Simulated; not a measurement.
# Lattice dynamics of WSe2 (P6_3/mmc)

Task: relax WSe2 (P6_3/mmc), then find its harmonic phonons.

Program: an electronic-structure code. Level of theory: DFT PBEsol, scalar-relativistic, plane waves, PAW; PAW set soft_1. Results are calculated unless marked as measured.

**Measured values to reproduce.**

For WSe2, 2H (literature value), “Pressure coefficients for direct optical transitions in MoS2, MoSe2, WS2, and WSe2 crystals and semiconductor to metal transitions” (2016, pmc:4877596) quotes earlier work: lattice constant c (c, literature experiment) 12.96 Å [literature value].

“Time-resolved XUV ARPES with tunable 24–33 eV laser pulses at 30 meV resolution” (2019, pmc:6684652) reports for WSe2, 2H, by time-resolved ARPES, 1.59 eV pump and 30 eV probe (bulk layered crystal, photoexcited electrons in Q valleys): band gap (indirect gap, valence band maximum at Gamma to conduction band …) 1.3 eV [energy of photoexcited electrons at Q above the valence band top in a pumped sample …].

“Unveiling the complex phonon nature and phonon cascades in 1L to 5L WSe2 using multiwavelength excitation Raman scattering” (2024, pmc:11325308) reports for WSe2, 2H, by Raman spectroscopy, 488 nm (bulk WSe2, 300 K): Raman mode (E2g interlayer shear mode) 24 cm⁻¹ [weak low-frequency line; resolution about 2 cm-1; scale calibrated on Si line at 520 cm-1]; Raman mode (E1g at Gamma) 176 cm⁻¹ [E1g is forbidden in backscattering geometry; resolution about 2 cm-1; scale calibrated on …]; Raman mode (overlapped E2g and A1g at Gamma) 250 cm⁻¹ [unresolved overlap of E2g and A1g; resolution about 2 cm-1; scale calibrated on Si line …].

The database entry behind the starting cell differs from later determinations by our own check (a about 0.2 % long), so it need not match the best structure at ambient conditions.

## (1) The structure

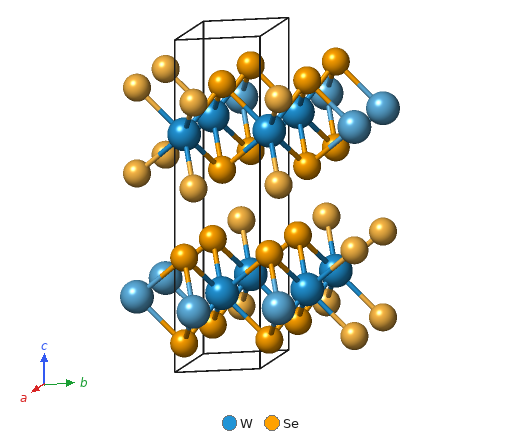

The starting structure, seen slightly off an axis (tungsten blue, selenium orange). 2×2×1 cells are drawn. Some periodic images of atoms are drawn too.

## (2) Relaxation

The cell and atoms are relaxed, since residual forces and stress would shift the frequencies.

input.yaml

```yaml
crystal:
  lattice:
    - [3.29, 0.0, 0.0]
    - [-1.645, 2.8492235785, 0.0]
    - [0.0, 0.0, 12.97]
  atoms:
    - { symbol: W, position: [0.3333333333, 0.6666666667, 0.25] }
    - { symbol: W, position: [0.6666666667, 0.3333333333, 0.75] }
    - { symbol: Se, position: [0.3333333333, 0.6666666667, 0.621] }
    - { symbol: Se, position: [0.6666666667, 0.3333333333, 0.121] }
    - { symbol: Se, position: [0.3333333333, 0.6666666667, 0.879] }
    - { symbol: Se, position: [0.6666666667, 0.3333333333, 0.379] }
kpoints:
  mp_grid: { grid: [9, 9, 2] }
hamiltonian:
  xc: pbesol
  pseudopotentials: { kind: paw, paw: { folder: soft_1 }, xc_functional: pbe }
scf:
  occupations: { method: gaussian, width: 0.02 }
output:
  forces: true
  stress: true
  eigenvalues: true
  write_density: true
  write_potential: true
  elf: true
  volumetric_format: npy
relax:
  adjacent_minimum: "off"
  f_tol: 0.005
  max_steps: 80
  cell: { stress_tol: 0.05 }
```

Command:

```console
dft run input.yaml --threads 4 --pin off --max-ram 8192MiB --backend cpu --events-out ev --progress --plain --runs-dir out
```

Numbers of over 12 decimals in the logs are rounded to 6 here.

Output:

```text
Engine: dft, x86_64-unknown-linux-gnu
Pseudopotentials: kind: paw
Pseudopotential: W, paw, valence charge 14, recommended cutoff 420 eV (normal), soft_1/W.paw
Pseudopotential: Se, paw, valence charge 16, recommended cutoff 420 eV (normal), soft_1/Se.paw
Functional definition: PBEsol
  exchange = pbesol_x
  correlation = pbesol_c
Crystal: 6 atoms, lattice volume = 121.580 Å³
Basis set: ecut = 420 eV, 2419 PW (Γ), exchange–correlation on 48×48×180 points (8 copies of the dense FFT grid, shifted against one another)
Bands: 56, of which v1, the nominal top of the filled ones, is band 46 counted from 1 (45 counted from 0)
Symmetry: 24 space group operations
Space group: P63/mmc (ITA 194), of the structure as read, at distance tolerance 5.0e-5 Å
k-points: 24 of 162
Non-local potential: W, projectors of the file, l = 0: 3, l = 1: 2, l = 2: 2, l = 3: 1
Non-local potential: Se, projectors of the file, l = 0: 2, l = 1: 2, l = 2: 3, l = 3: 1
PAW form: soft (Blöchl's): semilocal exchange-correlation on the pseudo side does not see the compensation charge
PAW frozen core: W, regenerated for the run's functional, and the local potential with it (the file was generated under x = pbe(κ = 0.804, μ = 0.219515), c = pbe(β = 0.066725))
PAW frozen core: Se, regenerated for the run's functional, and the local potential with it (the file was generated under x = pbe(κ = 0.804, μ = 0.219515), c = pbe(β = 0.066725))
PAW one-centre angular grid: W, 590 points (default); XC on 64 Gauss nodes
PAW one-centre angular grid: Se, 590 points (default); XC on 64 Gauss nodes
Initial density: superposition of atomic densities (chi_scale 0.1, normalization cell, long waves kept (reshape's long-wave potential 0.04 eV rms))
Initial wavefunctions: pseudopotential atomic-orbital guess
Functional: x = pbesol(κ = 0.804, μ = 0.123457), c = pbesol(β = 0.046)
SCF iter   1: F=—  HF=-42216.724538 eV  |F-HF|=—  |Δ(HF+E_count)|=         —  Δρ=3.67e-2  dr2=5.79e0  ethr=3.10e-3  ⟨swp⟩=6.5  Hψ=4828  notcnv=0  defer=1
preconditioner: auto → Resta (q_TF=auto, 2.604 Å⁻¹)  ε∞=6.1  [insulator: Δε(μ)=0.843 eV  Ē_g=8.960 eV  σ=0.020 eV  W_gap=1.00  n_scr=40 (ndim 8)  ℏωp=20.2 eV  f_vac=0.022  D(μ)=0.00/eV (n_scr^D=0)  ε∞_Penn≈6.1]
SCF iter   2: F=—  HF=-42215.845869 eV  |F-HF|=—  |Δ(HF+E_count)|=   8.79e-1  Δρ=2.24e-2  dr2=8.15e-1  ethr=3.10e-3  ⟨swp⟩=2.7  Hψ=1886  notcnv=0  defer=58
SCF iter   3: F=—  HF=-42215.638755 eV  |F-HF|=—  |Δ(HF+E_count)|=   2.07e-1  Δρ=8.61e-3  dr2=2.48e-1  ethr=8.85e-4  ⟨swp⟩=2.1  Hψ=1811  notcnv=0  defer=58
SCF iter   4: F=—  HF=-42215.588707 eV  |F-HF|=—  |Δ(HF+E_count)|=   5.00e-2  Δρ=2.26e-3  dr2=8.30e-3  ethr=2.70e-4  ⟨swp⟩=2.3  Hψ=1816  notcnv=0  defer=58
SCF iter   5: F=—  HF=-42215.588627 eV  |F-HF|=—  |Δ(HF+E_count)|=   7.98e-5  Δρ=9.65e-4  dr2=1.84e-3  ethr=9.02e-6  ⟨swp⟩=2.0  Hψ=2600  notcnv=0  defer=58
[...]
basis re-selected at this cell: Δ(F+E_penalty+E_count) = -1.365e-5 eV, ΔP = -0.000 GPa vs the last step (what re-selecting the basis moved, of the pressure what is left beyond the Pulay correction that the steps carried, after the strain that the cell walked since its last selection, with what the two solves' SCF thresholds leave and, on support functions, any second-order correction that the steps lacked; it is no m [...]
SCF converged after 4 iterations
Free energy (F): -42215.600214 eV
Harris-Foulkes:  -42215.600214 eV  (|F-HF|=1.46e-11)
Internal energy: -42215.600214 eV  (E = F + TS)
E sigma→0 (E₀):  -42215.600214 eV
Fermi energy:    12.764303 eV
--- Per-component energies (eV) ---
  E_band       = -1745.650827
  E_kinetic    = 1290.734759
  E_local      = -12540.682057  (includes V_loc(G=0)·N_el)
  E_nonlocal   = -1455.696341
  E_hartree    = 6435.614155
  E_xc         = -872.069854
  E_vxc        = -826.284329  (∫ρ·V_xc dr)
  E_paw        = -25247.362845  (= ΣΔE_a)
  E_vpaw       = -1084.950090  (= ΣTr[D̂ρ^β])
  E_aug_tail   = -0.001208  (compensation charges beyond the density's cutoff)
  E_ewald      = -9830.614346
  E_core_change = 4.477523  (= ΣΔE_core)
  E_smearing   = -0.000000  (= −TS)
  E_closure    = 0.000000  (closes the sum)
  Σ components = -42215.600214   (vs F -42215.600214, Δ=0.00e0)
--- Forces (eV/Å), atoms counted from 1 ---
  atom   1  W      0.00000000     0.00000000     0.00000000
  atom   2  W      0.00000000    -0.00000000     0.00000000
  atom   3  Se    -0.00000000     0.00000000     0.00002957
  atom   4  Se    -0.00000000    -0.00000000     0.00002957
  atom   5  Se     0.00000000     0.00000000    -0.00002957
  atom   6  Se    -0.00000000    -0.00000000    -0.00002957
  max |Σ_I F_I| component: 2.89e-17 eV/Å
--- Stress (GPa, compression-positive) ---
       -0.000098      -0.000000       0.000000
        0.000000      -0.000098       0.000000
        0.000000       0.000000       0.001914
  P = ⅓ Tr σ = 0.0006 GPa (0.006 kbar)
--- Band table (eV; the first three rows and the last of 24) ---
  k-point 0: bands = [... 42 lower, 10.8166, 11.0064, 11.1106, 12.1944, 14.9975, 14.9975, 15.0370, 15.0370, ... 6 higher]
  k-point 1: bands = [... 42 lower, 10.7966, 10.7966, 11.9542, 11.9542, 15.0055, 15.0055, 15.0055, 15.0055, ... 6 higher]
  k-point 2: bands = [... 42 lower, 10.6759, 11.1527, 11.3246, 11.9281, 14.4283, 14.6450, 14.7681, 14.7742, ... 6 higher]
  k-point 23: bands = [... 42 lower, 9.5434, 9.5434, 11.9468, 11.9468, 13.6673, 13.6673, 14.6833, 14.6833, ... 6 higher]
--- Relaxed structure (6 steps of the walk, 5 accepted, 2 SCFs on fresh bases) ---
  F+E_penalty+E_count = -42215.60021415 eV   max|allowed force component| = 2.957e-5 eV/Å   (the final SCF, on the basis selected at the relaxed cell)
  cell:  # Å, volume = 122.5454 Å³
    - [3.271035, 0.0, 0.0]
    - [-1.635518, 2.832800, 0.0]
    - [0.0, 0.0, 13.225008]
  atoms:
    - { symbol: W, position: [0.333333, 0.666667, 0.250000] }
    - { symbol: W, position: [0.666667, 0.333333, 0.750000] }
    - { symbol: Se, position: [0.333333, 0.666667, 0.623406] }
    - { symbol: Se, position: [0.666667, 0.333333, 0.123406] }
    - { symbol: Se, position: [0.333333, 0.666667, 0.876594] }
    - { symbol: Se, position: [0.666667, 0.333333, 0.376594] }
```

Elapsed: 77 s, on 4 threads of Intel Xeon at 2.50GHz (Skylake/Cascade Lake), shared host; peak memory 0.59 GiB; 2.8 min of CPU time.

Step by step:

```
step  energy less that of the first step (eV)  largest force component (eV/Å)  pressure (GPa)  volume (Å³)
   1                                   0.0000                          0.1301           -1.25       121.58
   2                                   0.0067                          0.0681            1.99       120.02
   3                                  -0.0098                          0.0201           -0.09       121.49
   4                                  -0.0108                          0.0129            0.08       122.28
   5                                  -0.0108                          0.0042            0.02       122.48
   6                                  -0.0111                          0.0041            0.03       122.48
   7                                  -0.0111                          0.0000            0.00       122.55
   8                                  -0.0111                          0.0000            0.00       122.55
```

The log counts 2 steps on a newly chosen plane-wave basis, not all of them marked here; energy and pressure can jump at such steps. Relaxation step 2 was tried and not accepted.

The run keeps the 24 symmetry operations that it works with, so distortions that break them were not tested.

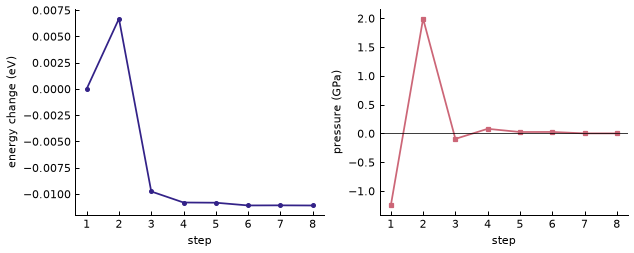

Energy and pressure along the relaxation.

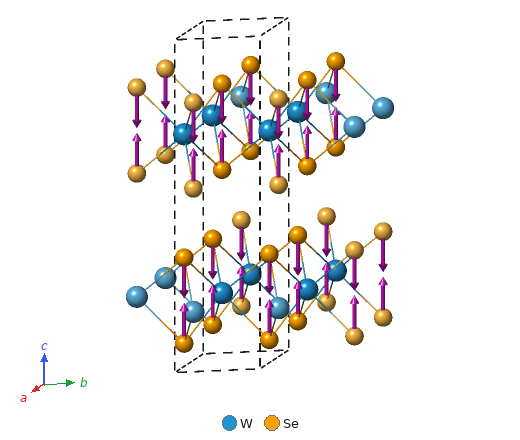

Displacements in the relaxation, exaggerated, measured against the changing cell; the longest in the cell stands for 0.03 Å. 2×2×1 cells are drawn. Some periodic images of atoms are drawn too.

```
conventional cell, symmetrised  before   after  change
                         a (Å)   3.290   3.271  -0.6 %
                         b (Å)   3.290   3.271  -0.6 %
                         c (Å)  12.970  13.225  +2.0 %
              volume (Å³/atom)   20.26   20.42  +0.8 %
```

The atoms that moved most (Å, as changes of fractional coordinates times the final cell):

```
atom     dx     dy      dz  length
 Se6  0.000  0.000  -0.032   0.032
 Se3  0.000  0.000   0.032   0.032
 Se5  0.000  0.000  -0.032   0.032
 Se4  0.000  0.000   0.032   0.032
```

The relaxed structure:

```xyz
6
Lattice="3.2710 0.0000 0.0000 -1.6355 2.8328 0.0000 0.0000 0.0000 13.2250" Properties=species:S:1:pos:R:3 pbc="T T T"
W     0.0000    1.8885    3.3063
W     1.6355    0.9443    9.9188
Se    0.0000    1.8885    8.2446
Se    1.6355    0.9443    1.6320
Se    0.0000    1.8885   11.5930
Se    1.6355    0.9443    4.9805
```

This step gave:

- pressure: 5.72e-4 GPa
- gap on the k-mesh: 1.141 eV
- volume per atom: 20.42 Å³
- direct gap on mesh: 1.597 eV

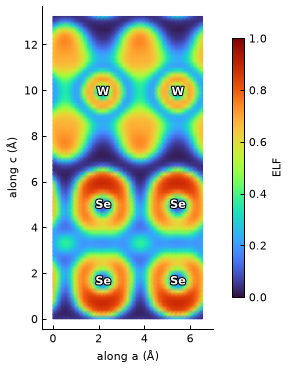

ELF in the ac plane at fractional y = 0.333, with atoms of W and Se within 0.2 Å of it. It is the smooth field of the valence electrons, not physical close to the nuclei.

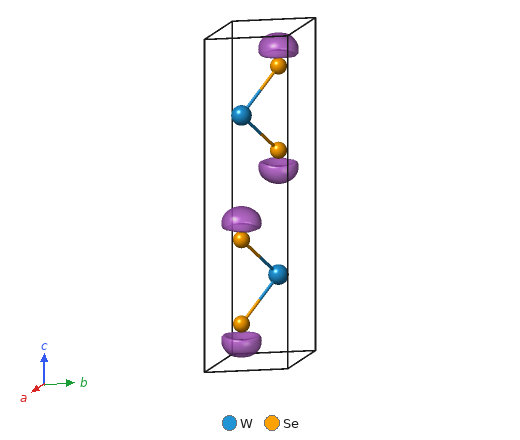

Surface of ELF = 0.81.

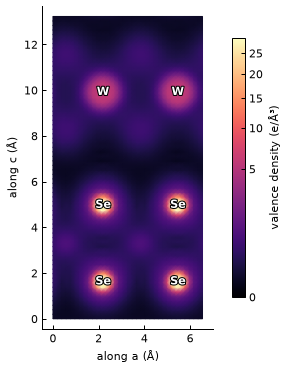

Valence density in the ac plane at fractional y = 0.333, with atoms of W and Se within 0.2 Å of it. It is the smooth field of the valence electrons, not physical close to the nuclei. The colour scale is stretched toward low values.

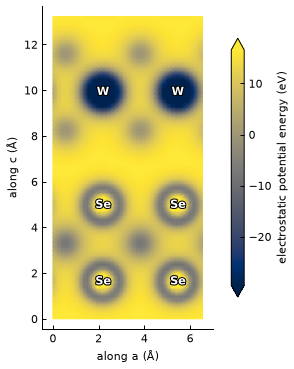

Electrostatic potential energy in the ac plane at fractional y = 0.333, with atoms of W and Se within 0.2 Å of it. With pseudopotentials it is smooth inside the atoms' cores, unlike the true potential.

In this step the volume went from 20.26 to 20.42 Å³/atom.

## (3) Relaxing to small forces for the phonons

Phonons need a cell at rest on their own settings, so the relaxation is repeated with tight tolerances on forces and stress on the k mesh and occupations of the first response run.

input.yaml

```yaml
crystal:
  lattice:
    - [3.2710351942, 0.0, 0.0]
    - [-1.6355175971, 2.8327995749, 0.0]
    - [0.0, 0.0, 13.2250078178]
  atoms:
    - { symbol: W, position: [0.3333333333, 0.6666666667, 0.25] }
    - { symbol: W, position: [0.6666666667, 0.3333333333, 0.75] }
    - { symbol: Se, position: [0.3333333333, 0.6666666667, 0.6234061308] }
    - { symbol: Se, position: [0.6666666667, 0.3333333333, 0.1234061308] }
    - { symbol: Se, position: [0.3333333333, 0.6666666667, 0.8765938692] }
    - { symbol: Se, position: [0.6666666667, 0.3333333333, 0.3765938692] }
kpoints:
  mp_grid: { grid: [9, 9, 2] }
hamiltonian:
  xc: pbesol
  pseudopotentials: { kind: paw, paw: { folder: soft_1 }, xc_functional: pbe }
scf:
  occupations: { method: fixed }
output:
  forces: true
  stress: true
  eigenvalues: true
relax:
  adjacent_minimum: "off"
  f_tol: 0.001
  max_steps: 60
  cell: { stress_tol: 0.01 }
```

Output:

```text
[...]
Crystal: 6 atoms, lattice volume = 122.545 Å³
Basis set: ecut = 420 eV, 2457 PW (Γ), exchange–correlation on 48×48×180 points (8 copies of the dense FFT grid, shifted against one another)
Bands: 56, of which v1, the nominal top of the filled ones, is band 46 counted from 1 (45 counted from 0)
Symmetry: 24 space group operations
[...]
k-points: 24 of 162
[...]
- [3.271035, 0.0, 0.0]
    - [-1.635518, 2.832800, 0.0]
    - [0.0, 0.0, 13.2250078178]
  atoms:
    - { symbol: W, position: [0.333333, 0.666667, 0.25] }
    - { symbol: W, position: [0.666667, 0.333333, 0.750000] }
    - { symbol: Se, position: [0.333333, 0.666667, 0.6234061308] }
    - { symbol: Se, position: [0.666667, 0.333333, 0.1234061308] }
    - { symbol: Se, position: [0.333333, 0.666667, 0.8765938692] }
    - { symbol: Se, position: [0.666667, 0.333333, 0.3765938692] }
[key lines of the parts left out:]
SCF converged after 7 iterations
Free energy (F): -42215.600214 eV
Fermi energy:    12.194404 eV
P = ⅓ Tr σ = 0.0006 GPa (0.006 kbar)
```

Elapsed: 18 s, on 4 threads; peak memory 0.57 GiB; 46 s of CPU time.

Little changed from the start: no atom moved by 0.005 Å and no cell edge by 0.1 %.

This step gave:

- pressure: 5.80e-4 GPa

The largest force component left is 0.028 meV/Å and the pressure is 0.001 GPa, within the tolerances set. The cell now holds 20.42 Å³/atom.

(Part 1 of 2 ends here.)

[Logs are printed without paths, hosts, clocks, repeated set-up lines and the standing remarks that a program may print on its own settings, such as how far it seeks lower states.]

[Hosts, paths, dates, database ids (printed as entryN), source tags and the programs' standing remarks are cut or masked in the printed files.]
